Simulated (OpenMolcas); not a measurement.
# Multiconfigurational calculation for Tm³⁺

System: Tm³⁺, among 8 point charges of −0.5 e at 2.97 Å, cube (Oh), whose field is part of the energies.
Method: state-averaged SS-CASPT2, IPEA shift 0.25, imaginary shift 0.1 hartree, closed shells 5s 5p correlated, active space 12 electrons in the shell 4f, basis ANO-RCC-VDZP, DKH2 scalar Hamiltonian, spin-orbit coupling by RASSI with atomic mean-field integrals (OpenMolcas).

**The input**
```
&GATEWAY
Coord
1

Tm 0.0 0.0 0.0
Basis=ANO-RCC-VDZP
Group=XYZ
NoMove
AngMom=0.0 0.0 0.0
AMFI
XField
4 Angstrom 0
1.714730 1.714730 1.714730 -0.500000
1.714730 1.714730 -1.714730 -0.500000
1.714730 -1.714730 1.714730 -0.500000
1.714730 -1.714730 -1.714730 -0.500000
&SEWARD
&RASSCF
FileOrb=start.orb
Symmetry=1
Spin=3
nActEl=12 0 0
Inactive=15 12
Ras2=0 7
CIRoot=21 21 1
SDav=21
CIMx=300
Iter=120 100
PrWF=0.3
OrbListing=Nothing
MaxOrb=0
>>> COPY $Project.JobIph JOB001
&RASSCF
FileOrb=start.orb
Symmetry=1
Spin=1
nActEl=12 0 0
Inactive=15 12
Ras2=0 7
CIRoot=28 28 1
SDav=28
CIMx=300
Iter=120 100
PrWF=0.3
OrbListing=Nothing
MaxOrb=0
CIOnly
>>> COPY $Project.JobIph JOB002
&RASSI
NrOfJobIphs=2 21 27
1 2 3 4 5 6 7 8 9 10 11 12 13 14 15 16 17 18 19 20 21
1 2 3 4 5 6 7 8 9 10 11 12 13 14 15 16 17 18 19 20 21 22 23 24 25 26 27
IphNames
JOB001
JOB002
EJob
SpinOrbit
DIPRint=1.0
SOCoupling=1000.0
Subsets=2
Property=9
'ANGMOM' 1 'ANGMOM' 2 'ANGMOM' 3 'MLTPL  1' 1 'MLTPL  1' 2 'MLTPL  1' 3
'AMFI' 1 'AMFI' 2 'AMFI' 3
SOProperty=3
'ANGMOM' 1 'ANGMOM' 2 'ANGMOM' 3
>>> COPY JOB001 $Project.JobIph
&CASPT2
Multistate=21 1 2 3 4 5 6 7 8 9 10 11 12 13 14 15 16 17 18 19 20 21
NoMult
Frozen=14 9
IPEA=0.25
Imaginary=0.1
MaxIter=60
WThr=0.0 0.3 0.05
PrWF=0.5
NoMix
>>> COPY JOB002 $Project.JobIph
&CASPT2
Multistate=27 1 2 3 4 5 6 7 8 9 10 11 12 13 14 15 16 17 18 19 20 21 22
23 24 25 26 27
NoMult
Frozen=14 9
IPEA=0.25
Imaginary=0.1
MaxIter=60
WThr=0.0 0.3 0.05
PrWF=0.5
NoMix
```

The file start.orb holds starting orbitals from an earlier step. A driver script formed the levels outside the program, from RASSI's spin-orbit matrix and the CASPT2 energies (for multi-state variants, the effective Hamiltonian), averaged over the components of each term or state. The log and the time are those of the CASPT2 step.

Hardware: 1 thread of Arm Neoverse V1, 24 GiB of memory available, shared host.

Run as:
```bash
OMP_NUM_THREADS=1 MOLCAS_MEM=2252 MOLCAS_PROJECT=a pymolcas a.inp > a.log  # once for each step of the input, in one work folder
```

**The program's output (extracts)**
```
--- CASPT2 ---
Orbital specifications:
      -----------------------

      Symmetry species                           1   2
                                                ag  au
      Frozen orbitals                           14   9
      Inactive orbitals                          1   3
      Active orbitals                            0   7
      Secondary orbitals                        21  13
      Deleted orbitals                           0   0
      Number of basis functions                 36  32
Type of calculation                        SS-CASPT2
      Fock operator                              state-specific
      IPEA shift                                 0.25
      Real shift                                 0.00
      Imaginary shift                            0.10
      The input orbitals will be transformed to quasi-canonical
Reference energy:      -13555.5111817226
      E2 (Non-variational):      -0.8333768047
      Shift correction:          -0.0002350464
      E2 (Variational):          -0.8336118511
      Total energy:          -13556.3447935737
      Residual norm:              0.0000000702
      Reference weight:           0.88820
      Contributions to the CASPT2 correlation energy
      Active & Virtual Only:         -0.4209097455
      One Inactive Excited:          -0.2669153952
      Two Inactive Excited:          -0.1455516640
Reference energy:      -13555.5111817225
      E2 (Non-variational):      -0.8333692920
      Shift correction:          -0.0002351079
      E2 (Variational):          -0.8336043999
      Total energy:          -13556.3447861224
      Residual norm:              0.0000000594
      Reference weight:           0.88819
      Contributions to the CASPT2 correlation energy
      Active & Virtual Only:         -0.4209094434
      One Inactive Excited:          -0.2669052494
      Two Inactive Excited:          -0.1455545992
::    CASPT2 Root  1     Total energy: -13556.34479357
::    CASPT2 Root  2     Total energy: -13556.34478612
::    CASPT2 Root  3     Total energy: -13556.34478034
::    CASPT2 Root  4     Total energy: -13556.34459350
::    CASPT2 Root  5     Total energy: -13556.34461830
::    CASPT2 Root  6     Total energy: -13556.34460857
::    CASPT2 Root  7     Total energy: -13556.34427497
::    CASPT2 Root  8     Total energy: -13556.34446976
::    CASPT2 Root  9     Total energy: -13556.34461490
::    CASPT2 Root 10     Total energy: -13556.34471256
::    CASPT2 Root 11     Total energy: -13556.34467653
::    CASPT2 Root 12     Total energy: -13556.31490279
::    CASPT2 Root 13     Total energy: -13556.31490310
::    CASPT2 Root 14     Total energy: -13556.31476418
::    CASPT2 Root 15     Total energy: -13556.31498486
::    CASPT2 Root 16     Total energy: -13556.31490923
::    CASPT2 Root 17     Total energy: -13556.31499385
::    CASPT2 Root 18     Total energy: -13556.31448112
::    CASPT2 Root 19     Total energy: -13556.19522554
::    CASPT2 Root 20     Total energy: -13556.19522768
::    CASPT2 Root 21     Total energy: -13556.19513417
--- CASPT2 ---
Orbital specifications:
      -----------------------

      Symmetry species                           1   2
                                                ag  au
      Frozen orbitals                           14   9
      Inactive orbitals                          1   3
      Active orbitals                            0   7
      Secondary orbitals                        21  13
      Deleted orbitals                           0   0
      Number of basis functions                 36  32
Type of calculation                        SS-CASPT2
      Fock operator                              state-specific
      IPEA shift                                 0.25
      Real shift                                 0.00
      Imaginary shift                            0.10
      The input orbitals will be transformed to quasi-canonical
Reference energy:      -13555.4701678864
      E2 (Non-variational):      -0.8309366289
      Shift correction:          -0.0002336958
      E2 (Variational):          -0.8311703247
      Total energy:          -13556.3013382112
      Residual norm:              0.0000001905
      Reference weight:           0.88892
      Contributions to the CASPT2 correlation energy
      Active & Virtual Only:         -0.4196641986
      One Inactive Excited:          -0.2657244860
      Two Inactive Excited:          -0.1455479442
Reference energy:      -13555.4700748144
      E2 (Non-variational):      -0.8333595550
      Shift correction:          -0.0002387305
      E2 (Variational):          -0.8335982856
      Total energy:          -13556.3036731000
      Residual norm:              0.0000001746
      Reference weight:           0.88815
      Contributions to the CASPT2 correlation energy
      Active & Virtual Only:         -0.4212540398
      One Inactive Excited:          -0.2665462693
      Two Inactive Excited:          -0.1455592460
::    CASPT2 Root  1     Total energy: -13556.30133821
::    CASPT2 Root  2     Total energy: -13556.30367310
::    CASPT2 Root  3     Total energy: -13556.30346587
::    CASPT2 Root  4     Total energy: -13556.30437790
::    CASPT2 Root  5     Total energy: -13556.30146155
::    CASPT2 Root  6     Total energy: -13556.30143886
::    CASPT2 Root  7     Total energy: -13556.30207918
::    CASPT2 Root  8     Total energy: -13556.30201883
::    CASPT2 Root  9     Total energy: -13556.30196995
::    CASPT2 Root 10     Total energy: -13556.22905594
::    CASPT2 Root 11     Total energy: -13556.22916279
::    CASPT2 Root 12     Total energy: -13556.22907882
::    CASPT2 Root 13     Total energy: -13556.22871921
::    CASPT2 Root 14     Total energy: -13556.22858194
::    CASPT2 Root 15     Total energy: -13556.19982041
::    CASPT2 Root 16     Total energy: -13556.19785849
::    CASPT2 Root 17     Total energy: -13556.19806534
::    CASPT2 Root 18     Total energy: -13556.19872331
::    CASPT2 Root 19     Total energy: -13556.19898613
::    CASPT2 Root 20     Total energy: -13556.19908855
::    CASPT2 Root 21     Total energy: -13556.19909539
::    CASPT2 Root 22     Total energy: -13556.20049983
::    CASPT2 Root 23     Total energy: -13556.19446032
::    CASPT2 Root 24     Total energy: -13556.19446055
::    CASPT2 Root 25     Total energy: -13556.19392010
::    CASPT2 Root 26     Total energy: -13556.19812036
::    CASPT2 Root 27     Total energy: -13556.19775049
```

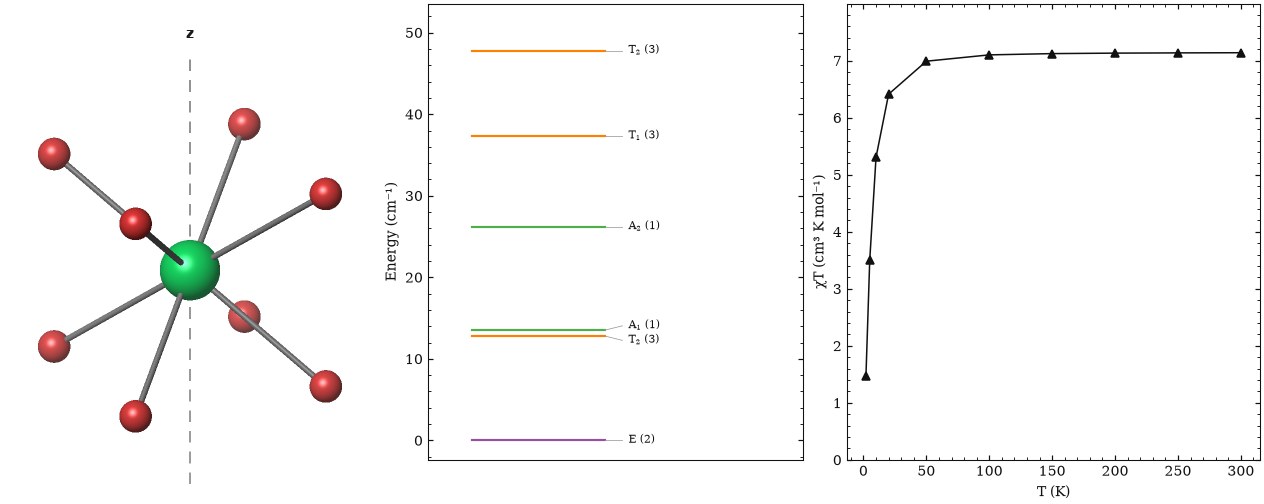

Fig. 1: Tm³⁺ (4f¹²) among 8 point charges of −0.5 e at 2.97 Å, arranged as: cube (Oh), with its levels and susceptibility. Labels give the representation in O, Td, D4 or D3 as the site allows (double group for half-integer spin) where it could be assigned and, in brackets, the degeneracy; spin-free states, where drawn, share the zero of the spin-orbit levels. Powder susceptibility by Van Vleck's formula. The ground level is E, doubly degenerate, 99 % from states of spin multiplicity 3 (of the 28 states of multiplicity 1, 27 enter the spin-orbit step), effective J = 6.00, with |mJ| = 0 the largest share (44 %). Its principal g values are all close to zero. The next level lies at 13 cm⁻¹ (T₂). The lowest J multiplet spreads over 48 cm⁻¹. χT is 1.48 cm³ K mol⁻¹ at 2 K and 7.14 at 300 K, an effective moment of 7.56 μB.

**Key numbers**

```tsv
quantity	value
outcome	converged; degenerate states are split by up to 200 cm⁻¹
energy of the lowest spin-free term	−13556.34479 hartree
energy of the lowest spin-orbit level	−13556.37691 hartree
CASPT2 correlation energy	−0.8336 hartree
largest spread among components of a term	200.2 cm⁻¹
lowest reference weight	0.885
wall time	11 s
```

**Remarks**

The components of ¹T1, which symmetry makes degenerate, are split by 200 cm⁻¹ in CASPT2, and those of 3 more by over 50 cm⁻¹. This is an artefact; the levels of such states rest on averages and are uncertain by about as much. Limits: point charges have no covalency.
